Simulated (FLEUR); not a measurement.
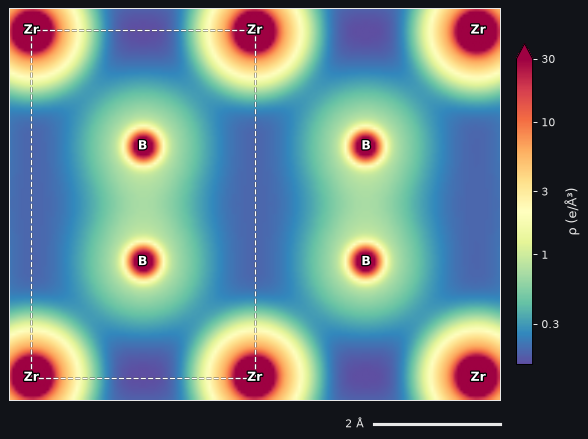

*ZrB2. Total electron density on the (110) plane of the conventional cell.*

Space group P6/mmm; spin-polarised.

All numbers below come from FLEUR Kohn-Sham DFT of a periodic cell, LDA, DFT+U, all-electron in FLEUR.

The calculation treats all electrons.

```
Zr B
1.0
     3.17000    0.00000    0.00000
    -1.58500    2.74530    0.00000
     0.00000    0.00000    3.53300
Zr B
1 2
Direct
  0.00000 0.00000 0.00000
  0.66667 0.33333 0.50000
  0.33333 0.66667 0.50000
```

What do the fields say about this system?

Answer. The plane passes through Zr and B nuclei.
B–B (1.83 Å): ρ is about 0.72 e/Å³ halfway.
Zr–B (2.54 Å): ρ is about 0.31 e/Å³ halfway.
Between the atoms the lowest density in this plane is 0.15 e/Å³.

Run time: the LDA+U band structure behind this (3 atoms in its input) took 71 s of wall time on one thread of Arm Neoverse V2. Command: `inpgen -f crystal.txt -profile moderate; fleur_MPI; fleur_MPI (bands)`. The host was shared with other jobs.
